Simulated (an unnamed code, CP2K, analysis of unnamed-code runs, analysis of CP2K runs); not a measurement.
# Reproducing a measured local vibrational mode: N3VH centre in diamond (CP2K), part 3 of 3

How near does this set-up come to the measured local vibrational mode? Subject: N3VH centre in diamond. Set-up: PBE, SR-DZVP, 64-site cell, PBE lattice from the unnamed code, k: the zone centre alone, anharmonic cut along the mode, start relaxed with the unnamed code. The model is a cell of 64 host atoms with 1 site emptied, N put on another atom's site, N put on another atom's site, N put on another atom's site and H put in between. The frequencies come from force constants among the defect atom and its neighbours, with the masses of the isotopes named.

CP2K 2026.2; PBE, SR-DZVP, 64-site cell, PBE lattice from the unnamed code, k: the zone centre alone, anharmonic cut along the mode, start relaxed with the unnamed code.

So far. Step 2 (Relaxation, charge 0): Neighbours of the added atoms: H64: C48 1.07, N4 1.95, N41 1.95 Å.

**5. Point 1 along the mode**

A light atom samples the curved part of its well, so the energy is mapped along the mode and the one-dimensional Schrödinger equation solved on it.

This step: CP2K Gaussian and plane waves DFT, PBE, SR-DZVP basis, GTH potentials; single point of a defect supercell.

File defect.inp:

```
&GLOBAL
  PROJECT defect
  RUN_TYPE ENERGY_FORCE
  PRINT_LEVEL LOW
&END GLOBAL
&FORCE_EVAL
  METHOD QS
  &DFT
    BASIS_SET_FILE_NAME BASIS_MOLOPT
    POTENTIAL_FILE_NAME GTH_POTENTIALS
    &MGRID
      CUTOFF 480
      REL_CUTOFF 60
      NGRIDS 5
    &END MGRID
    &QS
      METHOD GPW
      EPS_DEFAULT 1.0E-11
    &END QS
    &SCF
      SCF_GUESS ATOMIC
      EPS_SCF 1.0E-6
      MAX_SCF 40
      &OT ON
        MINIMIZER DIIS
        PRECONDITIONER FULL_ALL
        ENERGY_GAP 0.001
      &END OT
      &OUTER_SCF ON
        EPS_SCF 1.0E-6
        MAX_SCF 8
      &END OUTER_SCF
    &END SCF
    &XC
      &XC_FUNCTIONAL PBE
      &END XC_FUNCTIONAL
    &END XC
    &PRINT
      &MULLIKEN ON
        &EACH
          QS_SCF 0
          GEO_OPT 0
          CELL_OPT 0
          MD 0
        &END EACH
        ADD_LAST NUMERIC
      &END MULLIKEN
      &MO_CUBES ON
        NHOMO 8
        NLUMO 5
        WRITE_CUBE F
        &EACH
          QS_SCF 0
          GEO_OPT 0
          CELL_OPT 0
          MD 0
        &END EACH
        ADD_LAST NUMERIC
      &END MO_CUBES
    &END PRINT
  &END DFT
  &SUBSYS
    &CELL
      A 7.1431635100 0.0000000000 -0.0000000000
      B 0.0000000000 7.1431635100 -0.0000000000
      C 0.0000000000 0.0000000000 7.1431635100
      PERIODIC XYZ
    &END CELL
    &COORD
      C   -0.0106450000 -0.0115320000 1.7850890000
      C   -0.0106910000 1.7839050000 -0.0124820000
[... 1 atom line left out ...]
      N   1.7030821882 1.7022291882 1.6997743513
      C   0.8988410000 0.8979570000 2.6367990000
[... 7 atom lines left out ...]
      C   0.8988770000 2.7159340000 4.4547540000
      C   2.7168090000 0.8979930000 4.4547830000
[... 5 atom lines left out ...]
      C   0.8949890000 4.4601130000 2.7134250000
[... 5 atom lines left out ...]
      N   1.7031191882 3.6531066487 3.6506668118
[... 3 atom lines left out ...]
      C   2.6402370000 4.4601310000 4.4586830000
[... 5 atom lines left out ...]
      C   4.4609980000 0.8940980000 2.7134340000
[... 4 atom lines left out ...]
      N   3.6539376487 1.7022511882 3.6506588118
[... 3 atom lines left out ...]
      C   4.4610070000 2.6393480000 4.4586680000
[... 2 atom lines left out ...]
      C   3.6103144601 3.6094264601 1.7432665399
[... 15 atom lines left out ...]
      H   3.1750330007 3.1741110007 2.1785359993
    &END COORD
    &KIND C
      BASIS_SET DZVP-MOLOPT-SR-GTH-q4
      POTENTIAL GTH-PBE-q4
    &END KIND
    &KIND N
      BASIS_SET DZVP-MOLOPT-SR-GTH-q5
      POTENTIAL GTH-PBE-q5
    &END KIND
    &KIND H
      BASIS_SET DZVP-MOLOPT-SR-GTH-q1
      POTENTIAL GTH-PBE-q1
    &END KIND
    &PRINT
      &ATOMIC_COORDINATES ON
      &END ATOMIC_COORDINATES
      &CELL ON
      &END CELL
    &END PRINT
  &END SUBSYS
  &PRINT
    &FORCES ON
    &END FORCES
  &END PRINT
&END FORCE_EVAL
```

Started as:

```
$ OMP_NUM_THREADS=1 cp2k.psmp -i defect.inp -o defect.out
```

Numbers of over 12 decimals in the logs are rounded to 6 here.

The program printed:

```text
[banner, memory and clock lines left out]
ibc44oq/cut0

 CP2K| version string:                                       CP2K version 2026.2
 CP2K| Input file name                                                defect.inp

 GLOBAL| Force Environment number                                              1
 GLOBAL| Basis set file name                                        BASIS_MOLOPT
 GLOBAL| Potential file name                                      GTH_POTENTIALS
 GLOBAL| MM Potential file name                                     MM_POTENTIAL
 GLOBAL| Coordinate file name                                      __STD_INPUT__
 GLOBAL| Method name                                                        CP2K
 GLOBAL| Project name                                                     defect
 GLOBAL| Run type                                                   ENERGY_FORCE
 GLOBAL| FFT library                                                       FFTW3
 GLOBAL| DGEMM library                                                      BLAS
 GLOBAL| Direct generalized diagonalization requested                          F
 GLOBAL| Global print level                                                  LOW
 GLOBAL| Total number of message passing processes                             1
 GLOBAL| Number of threads for this process                                    1
 GLOBAL| CPU model name                                                  UNKNOWN

 CELL| Volume [angstrom^3]:                                           364.478382
 CELL| Vector a [angstrom]:       7.143     0.000     0.000   |a| =     7.143164
 CELL| Vector b [angstrom]:       0.000     7.143     0.000   |b| =     7.143164
 CELL| Vector c [angstrom]:       0.000     0.000     7.143   |c| =     7.143164
 CELL| Angle (b,c), alpha [degree]:                                    90.000000
 CELL| Angle (a,c), beta  [degree]:                                    90.000000
 CELL| Angle (a,b), gamma [degree]:                                    90.000000
 CELL| Numerically orthorhombic:                                             YES
 CELL| Periodicity                                                           XYZ

 CELL_REF| Volume [angstrom^3]:                                       364.478382
 CELL_REF| Vector a [angstrom     7.143     0.000     0.000   |a| =     7.143164
 CELL_REF| Vector b [angstrom     0.000     7.143     0.000   |b| =     7.143164
 CELL_REF| Vector c [angstrom     0.000     0.000     7.143   |c| =     7.143164
 CELL_REF| Angle (b,c), alpha [degree]:                                90.000000
 CELL_REF| Angle (a,c), beta  [degree]:                                90.000000
 CELL_REF| Angle (a,b), gamma [degree]:                                90.000000
 CELL_REF| Numerically orthorhombic:                                         YES
 CELL_REF| Periodicity                                                       XYZ

 GENERATE|  Preliminary Number of Bonds generated:                             0
 GENERATE|  Achieved consistency in connectivity generation.

 *******************************************************************************
 *******************************************************************************
 **            Copyright (C) by CP2K developers group (2000-2026)             **
 *******************************************************************************

 TOTAL NUMBERS AND MAXIMUM NUMBERS

  Total number of            - Atomic kinds:                                   3
                             - Atoms:                                         64
                             - Shell sets:                                    64
                             - Shells:                                       318
                             - Primitive Cartesian functions:                320
                             - Cartesian basis functions:                    887
                             - Spherical basis functions:                    824

  Maximum angular momentum of- Orbital basis functions:                        2
                             - Local part of the GTH pseudopotential:          2
                             - Non-local part of the GTH pseudopotential:      0

 MODULE QUICKSTEP: ATOMIC COORDINATES IN ANGSTROM

   Atom Kind Element         X             Y             Z       Z(eff)     Mass
      1    1 C     6     -0.010645     -0.011532      1.785089   4.0000  12.0107
      2    1 C     6     -0.010691      1.783905     -0.012482   4.0000  12.0107
      3    1 C     6      1.784810     -0.011571     -0.012490   4.0000  12.0107
      4    2 N     7      1.703082      1.702229      1.699774   5.0000  14.0067
      5    1 C     6      0.898841      0.897957      2.636799   4.0000  12.0107
      6    1 C     6      0.894963      2.639313      0.892592   4.0000  12.0107
      7    1 C     6      2.640198      0.894088      0.892604   4.0000  12.0107
      8    1 C     6      0.002758      0.001864      5.350862   4.0000  12.0107
      9    1 C     6      0.020264      1.802064      3.550662   4.0000  12.0107
     10    1 C     6      1.802964      0.019381      3.550657   4.0000  12.0107
[...]
60    1 C     6      4.459158      4.458252      6.238947   4.0000  12.0107
[...]
in the iterative subspace
                                         using   7 DIIS vectors
                                         safer DIIS on
  Preconditioner : FULL_ALL            : diagonalization, state selective
  Precond_solver : DEFAULT
  stepsize       :    0.15000000                  energy_gap     :    0.00100000
  eps_taylor     :   0.10000E-15                  max_taylor     :             4
  ----------------------------------- OT ---------------------------------------

  Step     Update method      Convergence         Total energy    Change
     1 OT DIIS     0.15E+00     0.00012689      -371.4928553925 -2.41E-05
     2 OT DIIS     0.15E+00     0.00005337      -371.4930303472 -1.75E-04
     3 OT DIIS     0.15E+00     0.00004356      -371.4930576993 -2.74E-05
     4 OT DIIS     0.15E+00     0.00000263      -371.4930645589 -6.86E-06
     5 OT DIIS     0.15E+00     0.00000078      -371.4930645883 -2.94E-08

  *** SCF run converged in     5 steps ***

  Electronic density on regular grids:       -256.0000000000        0.0000000000
  Core density on regular grids:              255.9999999977       -0.0000000023
  Total charge density on r-space grids:       -0.0000000022
  Total charge density g-space grids:          -0.0000000022

  Overlap energy of the core charge distribution:               0.000815164
  Self energy of the core charge distribution:               -876.062806
  Core Hamiltonian energy:                                    276.528036
  Hartree energy:                                             342.942378
  Exchange-correlation energy:                               -114.901488

  Total energy:                                              -371.493065

  outer SCF iter =    2 RMS gradient =   0.78E-06 energy =       -371.4930645883
  outer SCF loop converged in   2 iterations or   45 steps

 !-----------------------------------------------------------------------------!
                     Mulliken Population Analysis

 #  Atom  Element  Kind  Atomic population                           Net charge
       1     C        1          4.006276                             -0.006276
       2     C        1          4.005250                             -0.005250
       3     C        1          4.005255                             -0.005255
       4     N        2          4.989353                              0.010647
       5     C        1          3.990919                              0.009081
       6     C        1          3.990689                              0.009311
       7     C        1          3.990684                              0.009316
       8     C        1          3.999195                              0.000805
       9     C        1          4.014821                             -0.014821
      10     C        1          4.014824                             -0.014824
[...]
60     C        1          3.992995                              0.007005
      61     C        1          3.997736                              0.002264
      62     C        1          3.997742                              0.002258
      63     C        1          3.995114                              0.004886
      64     H        3          0.996255                              0.003745
 # Total charge                            256.000000                 -0.000000

 !-----------------------------------------------------------------------------!

  Eigenvalues of the occupied subspace spin            1
      -0.39037534     -0.33131775     -0.33131227     -0.31434428
      -0.30066137     -0.30065971     -0.29366089     -0.25678434
      -0.25677800     -0.23624649     -0.22182289     -0.22182157
      -0.22066381     -0.21981119     -0.21980860     -0.21712426
      -0.21473756     -0.21473290     -0.20578427     -0.18010676
      -0.17929241     -0.17929065     -0.17051896     -0.08803413
      -0.08717673     -0.08717177     -0.08436831     -0.08436661
      -0.08376933     -0.06954157     -0.06873774     -0.06873233
      -0.05562341     -0.04981349     -0.04981072     -0.04527302
      -0.04454345     -0.04067377     -0.04066882     -0.03645345
[...]
0.29408069      0.29408157      0.29857702      0.29857790
       0.29895641      0.29953986      0.29954326      0.30150541
       0.30200506      0.30200594      0.34131834      0.36809085
       0.36809132      0.40024979      0.42285174      0.42286000
 Fermi Energy [eV] :   11.506606

  Using OT eigensolver for additional unoccupied orbitals spin            1
  Lowest Eigenvalues of the unoccupied subspace spin            1
 OT| Eigensolver reached convergence in 287 iterations
       0.56265770      0.56754465      0.56754889      0.57743888
       0.57747277

 HOMO - LUMO gap [eV] :    3.804089

 ENERGY| Total FORCE_EVAL ( QS ) energy [hartree]           -371.493065

 FORCES| Atomic forces [hartree/bohr]
 FORCES|   Atom     x               y               z               |f|
 FORCES|      1 -1.25710618E-04 -1.23254216E-04 -2.87812634E-04   3.37388312E-04
 FORCES|      2 -5.48977894E-05  1.30929440E-04 -1.82345909E-04   2.31098066E-04
 FORCES|      3  1.23121049E-04 -5.12399281E-05 -1.75705886E-04   2.20583048E-04
 FORCES|      4  3.10580574E-03  3.10801266E-03 -2.78976612E-04   4.40268100E-03
 FORCES|      5  1.12764633E-03  1.12724024E-03  3.36849833E-05   1.59480140E-03
 FORCES|      6  5.25603988E-04 -6.40223296E-04  7.32138315E-04   1.10551885E-03
 FORCES|      7 -6.42552559E-04  5.28137507E-04  7.27369766E-04   1.10492977E-03
 FORCES|      8  8.95197144E-06  1.67482264E-05 -3.87542951E-06   1.93819461E-05
 FORCES|      9 -2.84115815E-04  9.91790836E-05 -9.91393997E-05   3.16838930E-04
 FORCES|     10  8.84763329E-05 -2.85035556E-04 -9.37130936E-05   3.12818595E-04
[...]
FORCES|     60 -2.20609186E-05 -1.35765689E-05 -3.34269265E-04   3.35271455E-04
 FORCES|     61  1.39470400E-04  8.27865642E-05 -1.25465549E-04   2.05054168E-04
 FORCES|     62  7.69860815E-05  1.39169154E-04 -1.38438332E-04   2.10855595E-04
 FORCES|     63  3.26096402E-05  3.47166862E-05 -2.02196535E-05   5.17442878E-05
 FORCES|     64 -3.57015148E-01 -3.57034046E-01  3.57008534E-01   6.18375468E-01
 FORCES| Sum     5.12674095E-04  6.38594853E-04  5.34772010E-05
 FORCES| Total atomic force                                       8.20669193E-04
```

This step gave:

- gap at gamma of supercell: 3.804 eV

**6. Anharmonic fundamental**

Analysis of the runs above: one-dimensional Schroedinger equation on a polynomial through CP2K Gaussian and plane waves DFT, PBE, SR-DZVP basis, GTH potentials energies along the local mode.

Table of energy by normal coordinate:

```tsv
normal coordinate (amu½ Å)	energy (eV)
-0.306	3.63
-0.224	1.60
-0.153	0.630
-0.076	0.133
0.000	0
0.076	0.0971
0.153	0.334
0.224	0.627
0.306	1.00
0.387	1.38
```

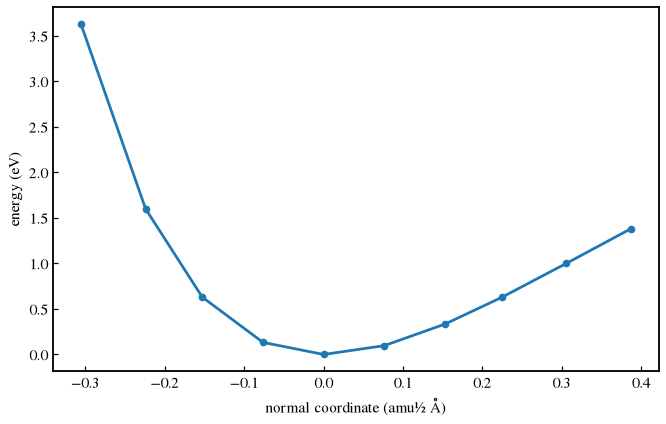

Energy against normal coordinate.

**7. Outcome**

| Quantity | Value |
| --- | --- |
| distance from the defect atom to its nearest neighbour | 1.071 Å |
| C-H stretch, 1H | 3115 cm⁻¹ |
| C-H bend, 1H | 1362 cm⁻¹ |

In words: C-H stretch, 1H: computed 3115 cm⁻¹, measured 3107 cm⁻¹; 8 cm⁻¹ (0 %) above the measurement. C-H bend, 1H: computed 1362 cm⁻¹, measured 1405 cm⁻¹; 43 cm⁻¹ (3 %) below the measurement. The anharmonic cut moves the C-H stretch, 1H from 3248 to 3115 cm⁻¹; a straight cut leaves out the coupling to the other modes. Only the named neighbours move, so modes near the host's band are approximate. Limits: the zone centre alone is a coarse sampling for this cell; the periodic copies of the defect are only 7.1 Å apart.

[Logs are printed without paths, hosts, clocks, repeated set-up lines and the standing remarks that a program may print on its own settings, such as how far it seeks lower states.]

[Hosts, paths, dates, database ids (printed as entryN), source tags and the programs' standing remarks are cut or masked in the printed files.]

[For some hosts the program warned that the k-mesh of the response run may be too coarse for force constants and the static dielectric constant; such warnings are not shown here.]
